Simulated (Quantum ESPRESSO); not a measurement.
# Resistivity of ZrN from phonon scattering

ZrN (space group Fm3̄m, No. 225); a = 4.528 Å. Computed with LDA in Quantum ESPRESSO: phonons by linear response on 4 × 4 × 4 wavevectors and couplings interpolated to a 20 × 20 × 20 mesh.

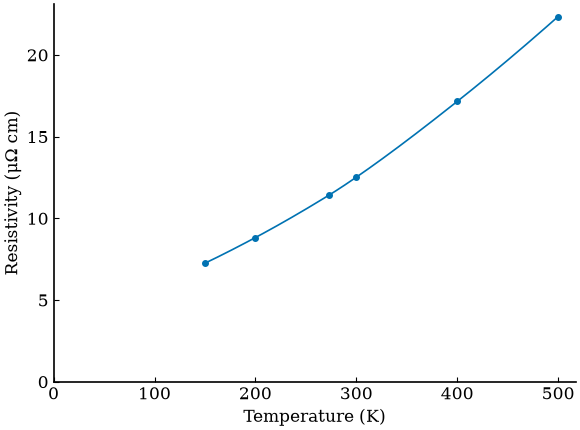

At 300 K scattering by phonons gives 12.5 μΩ cm. Impurities, defects and surfaces, which add to the resistivity of a real sample, are left out.

Measured cost of this study's runs, whether or not they are used above (LDA, ZrN, 2 atoms, k-mesh 8×8×8, cutoff 1142.9 eV), all on 8 MPI ranks of Arm Neoverse V1, shared host:

| program | run | q-mesh | fine q-mesh | dense mesh | wall time |
| --- | --- | --- | --- | --- | --- |
| Quantum ESPRESSO's pw.x | SCF | – | – | – | 3.3 s |
| Quantum ESPRESSO's ph.x | phonons by linear response | 4×4×4 | – | – | 12 min |
| Quantum ESPRESSO's epw.x | resistivity from the Boltzmann equation | 4×4×4 | 10×10×10 | 20×20×20 | 3.7 min |

Each time is that of one step. Some steps read the files of earlier runs, which need not all be listed here.

[This study's Quantum ESPRESSO runs used version 7.5.]
